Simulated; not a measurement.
# CH₃ClFInO: single points with varied inputs

Aim: run CH₃ClFInO under a spread of inputs, and see what each costs and gives.

Program: an electronic-structure code, Gaussian basis. Level of theory: the settings change from run to run. These are calculated values, not measurements.

## (1) The geometry

An earlier PBE0-D4 in a triple-zeta def2 set relaxation fixed the geometry. In takes a core potential in def2 sets; no spin-orbit term is included.

SMILES `C[O][In]([F])[Cl]`, 8 atoms, charge 0, spin multiplicity 1.

Atoms are counted from 1 here; the program's logs count them from 0.

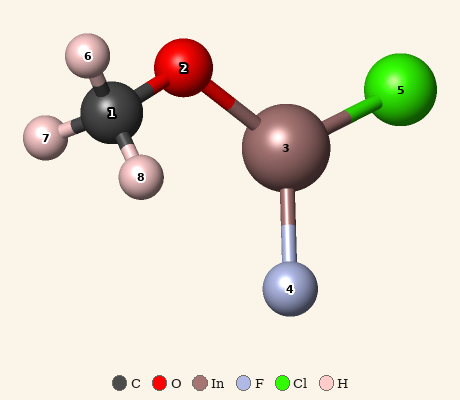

The structure; carbon dark grey, oxygen red, indium brown, fluorine light blue, chlorine green, hydrogen pink; atoms are numbered from 1 in the order of the file.

## (2) wB97M-V/def2-SVP

Options: density fitting with def2-universal-jkfit.

File in.yaml:

```yaml
crystal:
  periodic: [false, false, false]
  atoms:
    - {symbol: C, position_ang: [-0.532272, -0.379153, 1.217436]}
    - {symbol: O, position_ang: [0.134123, 0.686478, 0.569258]}
    - {symbol: In, position_ang: [0.636138, 0.575038, -1.316882]}
    - {symbol: F, position_ang: [0.321051, -1.144495, -2.159218]}
    - {symbol: Cl, position_ang: [1.583977, 2.244214, -2.553708]}
    - {symbol: H, position_ang: [-0.296978, -0.318987, 2.284100]}
    - {symbol: H, position_ang: [-1.618612, -0.295192, 1.101482]}
    - {symbol: H, position_ang: [-0.227406, -1.367913, 0.857532]}
basis:
  gaussian: {orbitals: def2-SVP, fitting: {mean_field: def2-universal-jkfit}}
hamiltonian: {xc: {name: wB97M-V}}
output: {forces: true}
```

Launch:

```console
> dft run in.yaml --threads 4 --pin off --events-out ev --progress --plain --max-ram 10444MiB
```

Output:

```text
Functional definition: wB97M-V
  name "wB97M-V"
  cite "Mardirossian & Head-Gordon, J. Chem. Phys. 144, 214110 (2016) doi:10.1063/1.4952647"
  cite "Becke, J. Chem. Phys. 107, 8554 (1997) doi:10.1063/1.475007"
  cite "Vydrov & Van Voorhis, J. Chem. Phys. 133, 244103 (2010) doi:10.1063/1.3521275"
  # Of w^i u^j: cxij and so on, Table III.
  parameter omega = 0.3/bohr
  parameter cx = 0.15
  parameter cx01 = 1.007
  parameter cx10 = 0.259
  parameter css00 = 0.443
  parameter css04 = -1.437
  parameter css10 = -4.535
  parameter css20 = -3.390
  parameter css43 = 4.278
  parameter cos00 = 1.000
  parameter cos10 = 1.358
  parameter cos20 = 2.924
  parameter cos21 = -8.812
  parameter cos60 = -1.390
  parameter cos61 = 9.142
  parameter b = 6.0
  parameter c = 0.01
  gx(w, u) = 1 - cx + cx01*u + cx10*w
  gss(w, u) = css00 + css04*u^4 + css10*w + css20*w^2 + css43*w^4*u^3
  gos(w, u) = cos00 + cos10*w + (cos20 + cos21*u)*w^2 + (cos60 + cos61*u)*w^6
  exchange = spin_sum(e_x_unif_sr(omega)*gx(b97_w, b97_u_x)) + cx*exact_x_sr(omega) + exact_x_lr(omega)
  correlation = spin_sum(e_c_pw_mod_same_spin*gss(b97_w, b97_u_same))
      + integral(e_c_pw_mod_opposite_spin*gos(b97_w_opposite, b97_u_opposite)) + vv10(b, c)
629 factors; integrals over basis functions are off by at most 2.4e-1 eV
629 factors; integrals over basis functions are off by at most 3.3e-7 eV
mean field evaluation 1: about -23529.9327 eV, gradient 5.3e1 eV
mean field evaluation 2: about -23527.5627 eV, gradient 6.9e1 eV
mean field evaluation 4: about -23535.5597 eV, gradient 2.2e0 eV
mean field evaluation 8: about -23535.5749 eV, gradient 3.6e-2 eV
mean field -23535.57488637 eV, -864.9164240886 hartree, gradient 8.3e-5 eV, S^2 0.000000; 0 other end points of the search recorded, 0 dependent functions left out
the calculation of the forces begins
reference -23535.57494442 eV, -864.9164262219 hartree; 32, 32 occupied and 69, 69 virtual orbitals, 629 factors
Total energy: -23535.57494442 eV, -864.9164262219 hartree
Atom 0 at    -0.532272    -0.379153     1.217436 Å, force     0.196824     0.335706    -0.112052 eV/Å
Atom 1 at     0.134123     0.686478     0.569258 Å, force    -0.063451     0.032798     0.241512 eV/Å
Atom 2 at     0.636138     0.575038    -1.316882 Å, force    -0.033251    -0.121616    -0.024941 eV/Å
Atom 3 at     0.321051    -1.144495    -2.159218 Å, force    -0.024162    -0.187575    -0.114170 eV/Å
Atom 4 at     1.583977     2.244214    -2.553708 Å, force     0.144712     0.268774    -0.181801 eV/Å
Atom 5 at    -0.296978    -0.318987     2.284100 Å, force    -0.003152    -0.050551     0.264565 eV/Å
Atom 6 at    -1.618612    -0.295192     1.101482 Å, force    -0.275537    -0.018768     0.014835 eV/Å
Atom 7 at    -0.227406    -1.367913     0.857532 Å, force     0.058018    -0.258768    -0.087947 eV/Å
Dipole moment:    -0.108974     0.003646     0.253064 e Å
```

It took 4.1 s on 4 threads of Arm Neoverse V1, shared host; peak memory 0.42 GiB.

Largest force 0.405 eV/Å, dipole 1.32 D.

## (3) RPA/def2-TZVPP

This run has unrestricted orbitals, atoms shaken by 0.03 Å.

File in.yaml:

```yaml
crystal:
  periodic: [false, false, false]
  atoms:
    - {symbol: C, position_ang: [-0.503728, -0.397959, 1.291549]}
    - {symbol: O, position_ang: [0.103160, 0.684932, 0.550603]}
    - {symbol: In, position_ang: [0.691374, 0.544525, -1.328356]}
    - {symbol: F, position_ang: [0.340054, -1.112432, -2.148708]}
    - {symbol: Cl, position_ang: [1.544130, 2.249566, -2.517668]}
    - {symbol: H, position_ang: [-0.280645, -0.290242, 2.317089]}
    - {symbol: H, position_ang: [-1.596945, -0.269890, 1.057868]}
    - {symbol: H, position_ang: [-0.221810, -1.323452, 0.869056]}
basis:
  gaussian: {orbitals: def2-TZVPP}
magnetization: {spin_polarized: true, initial_magnetization: 0}
hamiltonian: {xc: {name: HF}}
correlation: {method: rpa}
```

The command is unchanged.

Output:

```text
Functional definition: HF
  name "HF"
  cite "Fock, Z. Phys. 61, 126 (1930) doi:10.1007/BF01340294"
  parent pbe
  exchange = exact_x
  correlation = 0
1557 factors; integrals over basis functions are off by at most 1.2e-3 eV
mean field evaluation 1: about -23473.8352 eV, gradient 3.4e1 eV
mean field evaluation 2: about -23473.8411 eV, gradient 3.4e1 eV
mean field evaluation 4: about -23478.1150 eV, gradient 2.3e0 eV
mean field evaluation 8: about -23478.1525 eV, gradient 3.9e-4 eV
mean field -23478.15253374 eV, -862.8061915516 hartree, gradient 2.8e-6 eV, S^2 0.000000; 0 other end points of the search recorded, 0 dependent functions left out
12 core orbitals not correlated: weight in the atoms' cores, before any rotation towards them, 1.000 or more for the frozen orbitals, at most 0.000 for the correlated occupied ones
reference -23478.15253374 eV, -862.8061915516 hartree; 20, 20 occupied and 195, 195 virtual orbitals, 1557 factors
Total energy: -23512.58797298 eV, -864.0716706025 hartree
```

It took 7 s on 4 threads of Arm Neoverse V1, shared host; peak memory 0.69 GiB.

⟨S²⟩ 0.000.

## (4) B2GP-PLYP/x2c-TZVPPall

Set apart from the defaults: finite nuclei, a point charge of -1.00 e beside it.

File in.yaml:

```yaml
crystal:
  periodic: [false, false, false]
  atoms:
    - {symbol: C, position_ang: [-0.532272, -0.379153, 1.217436]}
    - {symbol: O, position_ang: [0.134123, 0.686478, 0.569258]}
    - {symbol: In, position_ang: [0.636138, 0.575038, -1.316882]}
    - {symbol: F, position_ang: [0.321051, -1.144495, -2.159218]}
    - {symbol: Cl, position_ang: [1.583977, 2.244214, -2.553708]}
    - {symbol: H, position_ang: [-0.296978, -0.318987, 2.284100]}
    - {symbol: H, position_ang: [-1.618612, -0.295192, 1.101482]}
    - {symbol: H, position_ang: [-0.227406, -1.367913, 0.857532]}
basis:
  gaussian: {orbitals: x2c-TZVPPall, nuclear_model: gaussian, point_charges: [{charge: -1.00, position_ang: [4.335, -0.047, 0.936]}]}
hamiltonian: {xc: {name: B2GP-PLYP}}
output: {forces: true}
```

Launched as before.

Output:

```text
Functional definition: B2GP-PLYP
  name "B2GP-PLYP"
  cite "Karton, Tarnopolsky, Lamère, Schatz & Martin, J. Phys. Chem. A 112, 12868 (2008) doi:10.1021/jp801805p"
  cite "Becke, Phys. Rev. A 38, 3098 (1988) doi:10.1103/PhysRevA.38.3098"
  cite "Lee, Yang & Parr, Phys. Rev. B 37, 785 (1988) doi:10.1103/PhysRevB.37.785"
  parameter a = 0.65
  parameter c = 0.36
  exchange = (1 - a)*b88_x + a*exact_x
  correlation = (1 - c)*lyp_c + c*(mp2_os + mp2_ss)
1669 factors; integrals over basis functions are off by at most 1.1e-3 eV
mean field evaluation 1: about -178397.9744 eV, gradient 5.6e1 eV
mean field evaluation 2: about -178398.0436 eV, gradient 5.6e1 eV
mean field evaluation 4: about -178403.5950 eV, gradient 5.6e0 eV
mean field evaluation 8: about -178403.6627 eV, gradient 6.4e-1 eV
mean field evaluation 16: about -178403.6635 eV, gradient 4.0e-4 eV
mean field -178403.66353378 eV, -6556.2137085200 hartree, gradient 3.0e-6 eV, S^2 0.000000; 0 other end points of the search recorded, 0 dependent functions left out
26 core orbitals not correlated: weight in the atoms' cores, before any rotation towards them, 1.000 or more for the frozen orbitals, at most 0.000 for the correlated occupied ones
reference -178403.66366960 eV, -6556.2137135113 hartree; 20, 20 occupied and 191, 191 virtual orbitals, 1669 factors
second order -35.76580428 eV of doubles, -0.00000000 eV of singles
the calculation of the forces begins
Total energy: -178416.53935914 eV, -6556.6868863744 hartree
Relativity: scalar
Atom 0 at    -0.532272    -0.379153     1.217436 Å, force    -0.044909    -0.198431     0.144284 eV/Å
Atom 1 at     0.134123     0.686478     0.569258 Å, force    -0.351183     0.135678    -0.071407 eV/Å
Atom 2 at     0.636138     0.575038    -1.316882 Å, force     0.802093    -0.111197     0.623404 eV/Å
Atom 3 at     0.321051    -1.144495    -2.159218 Å, force    -0.193986    -0.149514    -0.205715 eV/Å
Atom 4 at     1.583977     2.244214    -2.553708 Å, force    -0.088382     0.164974    -0.208867 eV/Å
Atom 5 at    -0.296978    -0.318987     2.284100 Å, force     0.004332    -0.014128    -0.200857 eV/Å
Atom 6 at    -1.618612    -0.295192     1.101482 Å, force     0.090309    -0.015533     0.011657 eV/Å
Atom 7 at    -0.227406    -1.367913     0.857532 Å, force    -0.010731     0.187208     0.068712 eV/Å
Dipole moment:     0.107631    -0.013677     0.399977 e Å
```

Run time: 18 s. Hardware: 4 threads of Arm Neoverse V1, shared host; peak memory 0.84 GiB.

Largest force 1.022 eV/Å, dipole 1.99 D.

## (5) wPBEh/def2-TZVPP

Changes to in.yaml since step 4:

```diff
@@ -12,4 +12,4 @@
 basis:
-  gaussian: {orbitals: x2c-TZVPPall, nuclear_model: gaussian, point_charges: [{charge: -1.00, position_ang: [4.335, -0.047, 0.936]}]}
-hamiltonian: {xc: {name: B2GP-PLYP}}
+  gaussian: {orbitals: def2-TZVPP}
+hamiltonian: {xc: {name: wPBEh}}
 output: {forces: true}
```

Launched as before.

Output:

```text
Functional definition: wPBEh
  name "wPBEh"
  cite "Heyd, Scuseria & Ernzerhof, J. Chem. Phys. 118, 8207 (2003) doi:10.1063/1.1564060"
  cite "Krukau, Vydrov, Izmaylov & Scuseria, J. Chem. Phys. 125, 224106 (2006) doi:10.1063/1.2404663"
  cite "Heyd & Scuseria, J. Chem. Phys. 120, 7274 (2004) doi:10.1063/1.1668634"
  cite "Ernzerhof & Perdew, J. Chem. Phys. 109, 3313 (1998) doi:10.1063/1.476928"
  cite "Perdew, Burke & Ernzerhof, Phys. Rev. Lett. 77, 3865 (1996) doi:10.1103/PhysRevLett.77.3865"
  parent pbe
  parameter a = 0.25
  parameter omega = 0.11/bohr
  exchange = wpbe_x - a*pbe_x_sr(omega) + a*exact_x_sr(omega)
  correlation = pbe_c
1470 factors; their error is unknown
100 factors; integrals over basis functions are off by at most 3.0e-7 eV
mean field evaluation 1: about -23532.5559 eV, gradient 7.2e1 eV
mean field evaluation 2: about -23472.7789 eV, gradient 1.8e2 eV
mean field evaluation 4: about -23541.8058 eV, gradient 1.4e1 eV
mean field evaluation 8: about -23542.1060 eV, gradient 8.4e-2 eV
mean field evaluation 16: about -23542.1965 eV, gradient 3.5e-4 eV
mean field -23542.19647563 eV, -865.1597630054 hartree, gradient 3.5e-5 eV, S^2 0.000000; 0 other end points of the search recorded, 0 dependent functions left out
the calculation of the forces begins
reference -23542.19653742 eV, -865.1597652764 hartree; 32, 32 occupied and 195, 195 virtual orbitals, 1470 factors
Total energy: -23542.19653742 eV, -865.1597652764 hartree
Atom 0 at    -0.532272    -0.379153     1.217436 Å, force    -0.025631    -0.035777     0.021240 eV/Å
Atom 1 at     0.134123     0.686478     0.569258 Å, force    -0.008943     0.007595     0.047392 eV/Å
Atom 2 at     0.636138     0.575038    -1.316882 Å, force     0.006722     0.019880    -0.006533 eV/Å
Atom 3 at     0.321051    -1.144495    -2.159218 Å, force    -0.008545    -0.050214    -0.024991 eV/Å
Atom 4 at     1.583977     2.244214    -2.553708 Å, force     0.019513     0.032004    -0.027036 eV/Å
Atom 5 at    -0.296978    -0.318987     2.284100 Å, force    -0.008839    -0.003401    -0.030759 eV/Å
Atom 6 at    -1.618612    -0.295192     1.101482 Å, force     0.035700    -0.003921     0.007496 eV/Å
Atom 7 at    -0.227406    -1.367913     0.857532 Å, force    -0.009977     0.033835     0.013190 eV/Å
Dipole moment:    -0.113009     0.023074     0.297675 e Å
```

It took 4.1 s on 4 threads of Arm Neoverse V1, shared host; peak memory 0.68 GiB.

Largest force 0.057 eV/Å, dipole 1.53 D.

## (6) SVWN5/def2-TZVPP

Changes to in.yaml since step 5:

```diff
@@ -13,3 +13,3 @@
   gaussian: {orbitals: def2-TZVPP}
-hamiltonian: {xc: {name: wPBEh}}
+hamiltonian: {xc: {name: SVWN5}}
 output: {forces: true}
```

The command is unchanged.

Output:

```text
Functional definition: SVWN5
  name "SVWN5"
  cite "Dirac, Proc. Camb. Phil. Soc. 26, 376 (1930) doi:10.1017/S0305004100016108"
  cite "Slater, Phys. Rev. 81, 385 (1951) doi:10.1103/PhysRev.81.385"
  cite "Vosko, Wilk & Nusair, Can. J. Phys. 58, 1200 (1980) doi:10.1139/p80-159"
  exchange = slater_x
  correlation = vwn5_c
1346 factors; their error is unknown
mean field evaluation 1: about -23447.6764 eV, gradient 8.3e1 eV
mean field evaluation 2: about -23310.2166 eV, gradient 2.3e2 eV
mean field evaluation 4: about -23459.8785 eV, gradient 2.6e1 eV
mean field evaluation 8: about -23460.8740 eV, gradient 4.1e-1 eV
mean field evaluation 16: about -23460.8544 eV, gradient 5.1e-4 eV
mean field -23460.85440595 eV, -862.1704970804 hartree, gradient 2.0e-5 eV, S^2 0.000000; 0 other end points of the search recorded, 0 dependent functions left out
the calculation of the forces begins
reference -23460.85446510 eV, -862.1704992542 hartree; 32, 32 occupied and 195, 195 virtual orbitals, 1346 factors
Total energy: -23460.85446510 eV, -862.1704992542 hartree
Atom 0 at    -0.532272    -0.379153     1.217436 Å, force     0.179109     0.260000    -0.346717 eV/Å
Atom 1 at     0.134123     0.686478     0.569258 Å, force    -0.015727    -0.050298     0.027845 eV/Å
Atom 2 at     0.636138     0.575038    -1.316882 Å, force     0.026989     0.080508    -0.032693 eV/Å
Atom 3 at     0.321051    -1.144495    -2.159218 Å, force     0.008893     0.070375     0.066567 eV/Å
Atom 4 at     1.583977     2.244214    -2.553708 Å, force    -0.088412    -0.166674     0.116171 eV/Å
Atom 5 at    -0.296978    -0.318987     2.284100 Å, force     0.091097     0.043450     0.282058 eV/Å
Atom 6 at    -1.618612    -0.295192     1.101482 Å, force    -0.279497     0.021671    -0.022999 eV/Å
Atom 7 at    -0.227406    -1.367913     0.857532 Å, force     0.077548    -0.259032    -0.090232 eV/Å
Dipole moment:    -0.124362     0.009569     0.327649 e Å
```

Run time: 1.6 s. Hardware: 4 threads of Arm Neoverse V1, shared host; peak memory 0.42 GiB.

Largest force 0.469 eV/Å, dipole 1.68 D.

(Part 1 of 2 ends here.)
